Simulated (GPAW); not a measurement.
# The (110) face of bcc K (4-atom slab): surface electronic structure, part 2 of 3

Wanted: the bands by layer, the work function or ionisation potential, and valence spectra of the (110) face of bcc K (4-atom slab).

GPAW 26.7.0; DFT, PBEsol, PAW datasets of GPAW, plane waves, scalar-relativistic.

So far, work function, upper face (eV): step 2 (relaxation) 2.43.

### 3. Layer-resolved bands, DOS and potential

This is the main run. States are solved along the surface zone's path and weighed by where they lie along the normal, since photoemission sees the top layers.

Contents of run.py:

```python
import json
import numpy as np
from ase import Atoms
from ase.parallel import paropen
from gpaw import GPAW, PW, FermiDirac, Mixer, MixerDif, setup_paths

setup_paths.insert(0, '.')
atoms = Atoms(['K', 'K', 'K', 'K'],
              cell=[[4.524983, 0.0, 0.0], [-6.03331, 4.266195, 0.0], [0.0, 0.0, 24.083899]],
              scaled_positions=[[1.0, 1.0, 0.73011], [1.0, 0.5, 0.576703], [1.0, 1.0, 0.423297], [1.0, 0.5, 0.26989]],
              pbc=(True, True, True))
params = dict(mode=PW(420),
              xc='PBEsol',
              kpts={'size': (14, 14, 1), 'gamma': True},
              occupations=FermiDirac(0.05),
              nbands=-16,
              maxiter=200,
              txt='gs.txt',
              mixer=Mixer(0.05, 8, 80))
atoms.calc = calc = GPAW(**params)
atoms.get_potential_energy()
ef = calc.get_fermi_level()
nk, ns = len(calc.get_ibz_k_points()), calc.get_number_of_spins()
out = dict(free=atoms.get_potential_energy(force_consistent=True), ef=ef, nel=calc.get_number_of_electrons(), cell=atoms.cell[:], frac=atoms.get_scaled_positions(wrap=False),
           eig=[[calc.get_eigenvalues(k, s) for k in range(nk)] for s in range(ns)], forces=atoms.get_forces(apply_constraint=False))
out['v'] = calc.get_electrostatic_potential().mean(axis=(0, 1))
out['site_potential'] = calc.get_atomic_electrostatic_potentials()
dos = calc.dos(shift_fermi_level=False)
e = ef + np.arange(-30, 12, 0.05)
out['e'], out['dos'] = e - ef, dos.raw_dos(e, width=0.15)
kpts = [[0.5, 0.0, 0.0], [0.458333, 0.0, 0.0], [0.416667, 0.0, 0.0], [0.375, 0.0, 0.0], ..., [0.025, 0.025, 0.0]]  # list cut here
bands = calc.fixed_density(kpts=kpts, symmetry='off', txt='bands.txt', convergence={'bands': -4})
out['band_e'] = [[bands.get_eigenvalues(k, s) for k in range(len(kpts))] for s in range(ns)]
bands.write('bands.gpw', mode='all')
with paropen('out.json', 'w') as f:
    json.dump(out, f, default=lambda a: a.tolist())
```

Run with:

```
> gpaw-setup -f PBEsol K > setup.log
> OMP_NUM_THREADS=1 mpirun -n 4 gpaw python run.py > run.log
```

Numbers of over 12 decimals in the logs are rounded to 6 here.

Output:

```text
__  _  _
 | _ |_)|_||  |
 |__||  | ||/\| - 26.7.0

units:  Angstrom and eV
cores:  4
OpenMP: True

Versions:

Paths:

Git-hashes:

OMP_NUM_THREADS: 1

Environment variables:
  GPAW_CPUPY:          False
  GPAW_DEBUG:          False
  GPAW_MPI_BACKEND:    cgpaw
  GPAW_MPI_OPTIONS:    None
  GPAW_NO_C_EXTENSION: False
  GPAW_NO_GPU_MPI:     False
  GPAW_TRACE:          False
  GPAW_USE_GPUS:       False

Input parameters:
  mode=PW(ecut=420.0),
  kpts=MonkhorstPack(size=(14, 14, 1), gamma=True),
  maxiter=200,
  mixer=Pulay(name='pulay', nmaxold=8, beta=0.05, weight=80, sigma=0.015, g_ss=None),
  nbands=-16,
  occupations=Occupations(name='fermi-dirac', width=0.05, fixmagmom=False),
  xc=XC(name='PBEsol')

Diagonalizing LCAO Hamiltonian
Converting LCAO to pw mode

         K

              K

         K

              K

Atoms  # Å, Bohr magnetons
|   | symbol |         x |        y |         z |    initial magnetic moments |
|---|--------|-----------|----------|-----------|-----------------------------|
| 0 |      K | -1.508327 | 4.266195 | 17.583895 | ( 0.0000,  0.0000,  0.0000) |
| 1 |      K |  1.508328 | 2.133097 | 13.889257 | ( 0.0000,  0.0000,  0.0000) |
| 2 |      K | -1.508327 | 4.266195 | 10.194642 | ( 0.0000,  0.0000,  0.0000) |
| 3 |      K |  1.508328 | 2.133097 |  6.500004 | ( 0.0000,  0.0000,  0.0000) |

Unit cell  # Å
| periodic |         x |        y |         z |   lengths |     angles |
|----------|-----------|----------|-----------|-----------|------------|
|      yes |  4.524983 | 0.000000 |  0.000000 |  4.524983 |  90.000000 |
|      yes | -6.033310 | 4.266195 |  0.000000 |  7.389266 |  90.000000 |
|      yes |  0.000000 | 0.000000 | 24.083899 | 24.083899 | 144.735607 |

Number of symmetries: 2
Symmetry operations  # r_c * U_cc + t_c -> r_c
|   | kind |            matrix            |
|---|------|------------------------------|
| 0 |  E   |  1, 0, 0,  0, 1, 0,  0, 0, 1 |
| 1 |  C2  | -1, 0, 0,  0,-1, 0,  0, 0, 1 |

BZ-sampling:
  Number of BZ points: 196
  Number of IBZ points: 100

  Monkhorst-Pack size: [14, 14, 1]
  Monkhorst-Pack shift: [0.035714, 0.035714, 0.0]

K-points  # in reciprocal-cell coordinates
|     |                                coordinates |     weight |
|-----|--------------------------------------------|------------|
|   0 | (  0.00000000,   0.00000000,   0.00000000) | 0.00510204 |
|   1 | (  0.00000000,   0.07142857,   0.00000000) | 0.01020408 |
|   2 | (  0.00000000,   0.14285714,   0.00000000) | 0.01020408 |
|   3 | (  0.00000000,   0.21428571,   0.00000000) | 0.01020408 |
|   4 | (  0.00000000,   0.28571429,   0.00000000) | 0.01020408 |
|   5 | (  0.00000000,   0.35714286,   0.00000000) | 0.01020408 |
|   6 | (  0.00000000,   0.42857143,   0.00000000) | 0.01020408 |
|   7 | (  0.00000000,   0.50000000,   0.00000000) | 0.00510204 |
|   8 | (  0.07142857,  -0.42857143,   0.00000000) | 0.01020408 |
|   9 | (  0.07142857,  -0.35714286,   0.00000000) | 0.01020408 |
| ... |                                            |            |
|  99 | (  0.50000000,   0.50000000,   0.00000000) | 0.00510204 |

Plane wave coefficients: 9141
Cutoff: 420.0 eV

Spin-components: 1 (collinear spins)
Bands:           34
Projectors:      20
Spin-degeneracy: 2
Datatype:        complex128

  Storage: CPU
  Wave functions: 496_182_400 bytes (124_045_600 per core)
  Projectors: 262_684_800 bytes (65_671_200 per core)

Parallelization:
  kpt:    4
  domain: 1
  band:   1

Density:
  Valence electrons: 36.0
  Components: 1
  Grid points: [ 24  35 120]
  Charge: 0.0  # |e|

Potential:
  Grid points: [ 24  35 120]

species:
  K:
    name:    Potassium
    Z:       19.0
    valence: 9
    core:    10
    charge:  0.0  # [|e|]
    compensation charges:
      type: gauss
      rc: 0.35  # [Å]
      lmax: 2
    cutoffs:
      filter: 1.91  # [Å]
      core: 1.27  # [Å]
    projectors
    | kind |    occ | energy [eV] | rcut [Å] |
    |------|--------|-------------|----------|
    |   3s |  2.000 |     -35.262 |    1.122 |
    |   4s |  1.000 |      -2.301 |    1.122 |
    |   3p |  6.000 |     -18.797 |    1.106 |
    |    p |        |       8.414 |    1.106 |
    |    d |        |       0.000 |    0.937 |

    Using partial waves for K as LCAO basis

Reference energy: -65441.702236  # eV

eigensolver:
  PPCG
  Converge bands: occupied
  niter=2

density mixing:
  Pulay-Mixer
  Linear mixing parameters: 0.05
  Old densities: 8
  Fourier metric: weight=80, sigma=0.015

occupation numbers:
  Fermi-Dirac:
    width: 0.0500  # eV

poisson solver:
  ecut: 3360.0  # eV

xc functional:
  name: PBEsol with 2 nearest neighbor stencil

Initialization done in: 7.005 s

convergence criteria:
- Maximum [total energy] change in last 3 cyles: 0.0005 eV / valence electron
- Maximum integral of absolute [dens]ity change: 0.0001 electrons / valence electron
- Maximum integral of absolute [eigenst]ate change: 4e-08 eV^2 / valence electron
maximum number of iterations: 200

SCF iterations
|iter     |     time |      energy | eigst |  dens |
|---------|----------|-------------|-------|-------|
|iter:   1|       0s |   -5.718707 | +0.00 |       |
|iter:   2|      40s |   -5.614141 | -1.88 | -1.24 |
|iter:   3|      79s |   -4.924026 | -1.43 | -1.27 |
|iter:   4|     119s |   -4.913254 | -3.42 | -1.57 |
|iter:   5|     159s |   -4.812358 | -2.23 | -1.59 |
|iter:   6|     198s |   -4.811572 | -4.21 | -1.71 |
|iter:   7|     238s |   -4.823435c| -3.19 | -1.74 |
|iter:   8|     278s |   -4.823031c| -4.31 | -2.10 |
|iter:   9|     318s |   -4.821508c| -4.24 | -2.48 |
|iter:  10|     357s |   -4.821516c| -5.72 | -2.91 |
|iter:  11|     397s |   -4.821530c| -5.55 | -3.19 |
|iter:  12|     436s |   -4.821536c| -5.96 | -3.30 |
|iter:  13|     476s |   -4.821538c| -7.49c| -3.60 |
|iter:  14|     513s |   -4.821545c| -7.22 | -3.69 |
|iter:  15|     550s |   -4.821545c| -7.82c| -4.24c|

Converged in 15 steps
SCF loop duration: 586.827 s (39.122 s/step)
Energy contributions relative to reference atoms: (reference = -65441.702236)

Energy contributions:
  Kinetic:         -13.454854
  Coulomb:          15.642617
  Zero:             -2.600959
  External:          0.000000
  Xc:               -4.394803
  Entropy:          -0.027092
  Spinorbit:         0.000000
  ----------------------------
  Free energy:      -4.835091
  Extrapolated:     -4.821545

dipole moment: (-22.006696, -31.122156, -0.000070)  # |e|*Ang

Fermi level: -0.207
Eigenvalues  # (at kpt = [0.000, 0.000, 0.000])
| band index |      eig [eV] | occ [0-2] |
|------------|---------------|-----------|
|          0 |       -32.379 |     2.000 |
|        ... |               |           |
|         12 |       -15.709 |     2.000 |
|         13 |       -15.702 |     2.000 |
|         14 |       -15.696 |     2.000 |
|         15 |       -15.695 |     2.000 |
|         16 |        -2.273 |     2.000 |
|         17 |        -1.900 |     2.000 |
|         18 |        -1.276 |     2.000 |
|         19 |        -0.486 |     1.992 |
|         20 |         0.417 |     0.000 |
|         21 |         1.090 |     0.000 |
|         22 |         1.635 |     0.000 |
|         23 |         2.626 |     0.000 |
|         24 |         2.718 |     0.000 |
|         25 |         3.014 |     0.000 |
|         26 |         3.188 |     0.000 |
|         27 |         3.529 |     0.000 |
|        ... |               |           |
|         33 |         4.759 |     0.000 |

No gap
No difference between direct/indirect transitions

Forces  # eV/Ang
|       x |       y |        z |
|---------|---------|----------|
| 0.00000 | 0.00000 | -0.01080 |  # K    0
| 0.00000 | 0.00000 |  0.00757 |  # K    1
| 0.00000 | 0.00000 | -0.00804 |  # K    2
| 0.00000 | 0.00000 |  0.01210 |  # K    3

Force computation time: 1.358  # s
```

Wall time 18 min (4 MPI ranks of Arm Neoverse N1, shared host).

This step gave:

```yaml
fermi_energy: -0.2074 eV
work_function_upper_face: 2.417 eV
work_function_lower_face: 2.417 eV
dos_at_the_fermi_level: 3.326 states/eV/cell
```

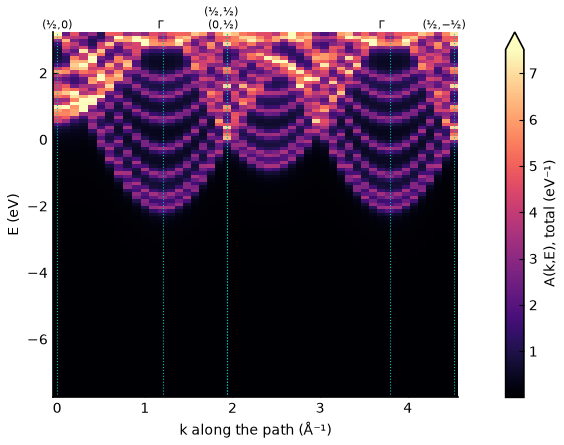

A(k,E), total over k along the path and E. Zero: Fermi level.

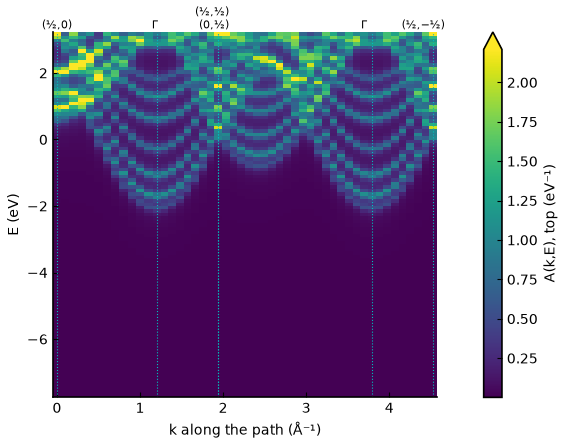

A(k,E), top over k along the path and E. Zero: Fermi level.

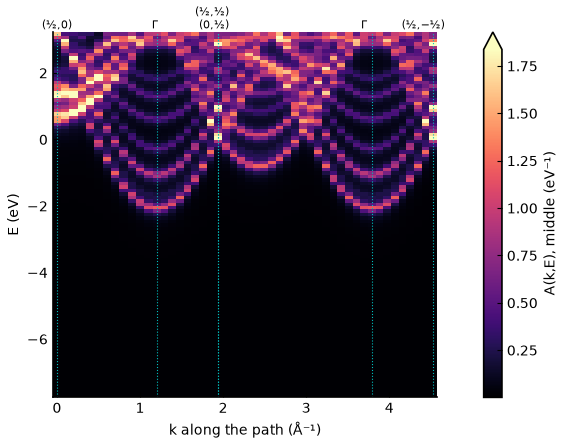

A(k,E), middle over k along the path and E. Zero: Fermi level.

Peaks of A(k,E) at the labelled points: for each region the eleven nearest the zero at most, each over 6 % of that point's highest, and the highest may be left out; weight and spread sum the levels within three half widths or 0.3 eV, so near peaks share levels. Peaks of the spectral function, the first 40 of 104 rows:

```tsv
point	weight on	E (eV)	A (1/eV)	weight near the peak	rms spread of levels (eV)
(½,0)	total	0.6	4.635	2	0.089
(½,0)	total	0.78	5.632	4	0.154
(½,0)	total	0.94	7.725	3	0.09
(½,0)	total	1.38	6.017	3	0.141
(½,0)	total	1.64	4.611	2	0.116
(½,0)	total	2.02	6.042	2	0.039
(½,0)	total	3.22	9.55	5	0.127
(½,0)	top	0.96	2.234	0.761	0.073
(½,0)	top	1.4	1.683	0.707	0.122
(½,0)	top	1.64	0.978	0.501	0.108
(½,0)	top	2.02	2.401	0.828	0.039
(½,0)	top	3.22	2.614	1.387	0.129
(½,0)	middle	0.6	1.56	0.759	0.089
(½,0)	middle	0.76	1.673	0.857	0.122
(½,0)	middle	1.34	2.02	0.689	0.049
(½,0)	middle	1.64	1.269	0.527	0.114
(½,0)	middle	2.04	0.375	0.083	0.036
(½,0)	middle	3.2	1.723	0.852	0.132
Γ	total	-2.06	3.448	1	0
Γ	total	-1.7	3.499	1	0
Γ	total	-1.06	3.347	1	0
Γ	total	-0.28	3.33	1	0
Γ	total	0.62	3.351	1	0
Γ	total	1.3	3.425	1	0
Γ	total	1.84	3.42	1	0
Γ	total	2.88	5.721	2	0.046
Γ	total	3.22	4.645	3	0.194
Γ	top	-2.06	0.562	0.148	0
Γ	top	-1.7	1.138	0.338	0
Γ	top	-1.06	1.073	0.323	0
Γ	top	-0.28	0.847	0.252	0
Γ	top	0.62	1.038	0.311	0
Γ	top	1.3	1.12	0.334	0
Γ	top	1.84	0.666	0.188	0
Γ	top	2.9	1.236	0.417	0.045
Γ	middle	-2.06	1.19	0.368	0
Γ	middle	-1.7	0.245	0.043	0
Γ	middle	-1.06	0.983	0.303	0
Γ	middle	-0.28	0.514	0.152	0
Γ	middle	0.62	0.518	0.155	0
```

From the Fermi level. The planar mean, electrostatic potential by z:

```tsv
z (Å)	planar mean, electrostatic potential (eV)
0	2.42
1	2.42
2	2.41
3	2.37
4	2.16
5	1.34
6	-3.04
7	-2.82
8	1.72
9	1.17
10	-6.48
11	-0.256
12	1.88
13	0.172
14	-7.17
15	0.950
16	1.79
17	-1.94
18	-4.02
19	1.21
20	2.13
21	2.36
22	2.41
23	2.42
```

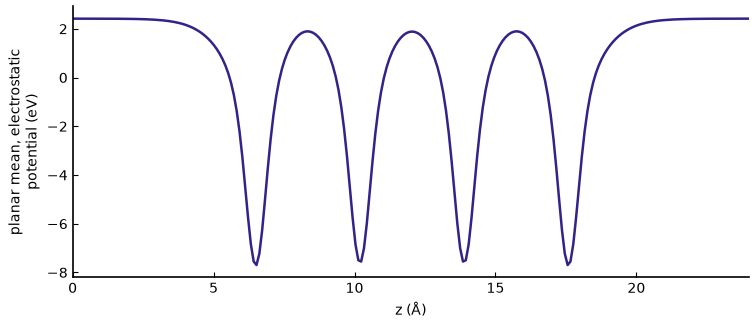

Planar mean, electrostatic potential against z.

The DOS has structure finer than the step of the table below, so its rows give means over 1 eV, whole bins alone (the curve runs from -17.2 to 3.1 eV). Peaks (eV: height): -15.6: 52.8.

DOS against E, zero at the Fermi level; means over each step:

```tsv
E (eV)	DOS (states/eV/cell)
-16	18.5
-15	5.49
-14	0
-13	0
-12	0
-11	0
-10	0
-9	0
-8	0
-7	0
-6	0
-5	0
-4	0
-3	0
-2	0.547
-1	1.99
0	3.22
1	5.34
2	6.82
```

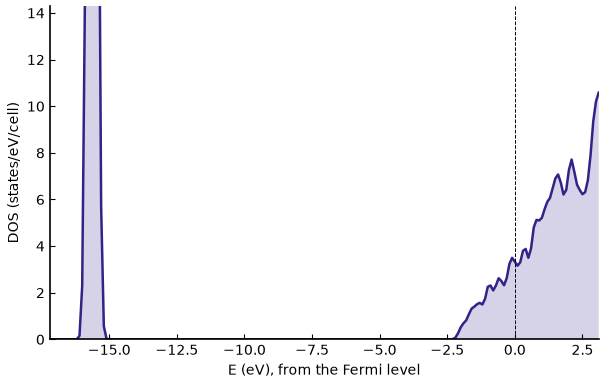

DOS against E. The peaks of deep states run off the scale.

Electrostatic potential energy averaged over the atom's compensation charge by atom:

```tsv
atom	electrostatic potential energy averaged over the atom's compensation charge (eV)
K1	-102
K2	-101
K3	-101
K4	-102
```

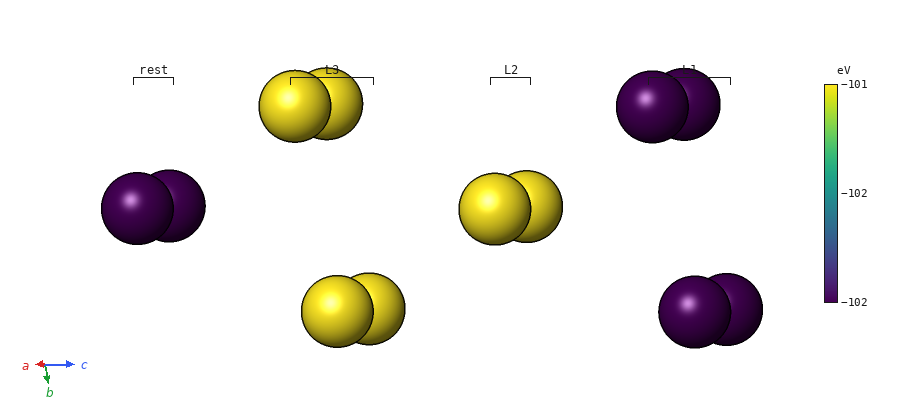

Atoms coloured by electrostatic potential energy averaged over the atom's compensation charge. Some periodic images of atoms are drawn too.

States with weight above 0.08 nearest the zero at (½,0) of the zone, within the window kept, -2.1 to 3.2 eV (levels that the program groups as degenerate share a row):

```tsv
E (eV)	weight, total	weight, top	weight, middle
0.58	1.00	0.14	0.37
0.76	1.00	0.14	0.39
0.95	1.00	0.34	0.06
0.96	1.00	0.29	0.04
1.32	1.00	0.20	0.47
1.42	1.00	0.34	0.22
1.66	1.00	0.16	0.31
1.99	1.00	0.42	0.02
2.07	1.00	0.40	0.06
3.07	1.00	0.33	0.15
```

States with weight above 0.08 nearest the zero at Γ of the zone, within the window kept, -2.1 to 3.2 eV (levels that the program groups as degenerate share a row):

```tsv
E (eV)	weight, total	weight, top	weight, middle
-2.07	1.00	0.15	0.37
-1.69	1.00	0.34	0.04
-1.07	1.00	0.32	0.30
-0.28	1.00	0.25	0.15
0.62	1.00	0.31	0.15
1.30	1.00	0.33	0.15
1.84	1.00	0.19	0.10
2.83	1.00	0.18	0.08
2.93	1.00	0.24	0.20
3.22	1.00	0.19	0.29
```

States with weight above 0.08 nearest the zero at (0,½) of the zone, within the window kept, -2.1 to 3.2 eV (levels that the program groups as degenerate share a row):

```tsv
E (eV)	weight, total	weight, top	weight, middle
0.07	2.00	0.29	0.77
0.38	2.00	0.62	0.09
0.94	2.00	0.61	0.68
1.61	2.00	0.66	0.21
2.09	2.00	0.60	0.30
2.88	2.00	0.36	0.64
3.17	2.00	0.73	0.14
```

States with weight above 0.08 nearest the zero at (½,½) of the zone, within the window kept, -2.1 to 3.2 eV (levels that the program groups as degenerate share a row):

```tsv
E (eV)	weight, total	weight, top	weight, middle
0.07	2.00	0.29	0.77
0.38	2.00	0.62	0.09
0.94	2.00	0.61	0.68
1.61	2.00	0.66	0.21
2.09	2.00	0.60	0.30
2.88	2.00	0.36	0.64
3.17	2.00	0.73	0.14
```

The largest force component on a free atom is 0.012 eV/Å, so the atoms are at rest for these settings too.

[end of part 2 of 3]

[Logs are printed without paths, hosts, clocks, repeated set-up lines and the standing remarks that a program may print on its own settings, such as how far it seeks lower states.]

[Hosts, paths, dates, database ids (printed as entryN), source tags and the programs' standing remarks are cut or masked in the printed files.]

[Maps of the electrostatic potential energy from the unnamed code leave out the sawtooth potential of an applied field or a dipole correction, so their vacuum need not be flat; work functions include it.]
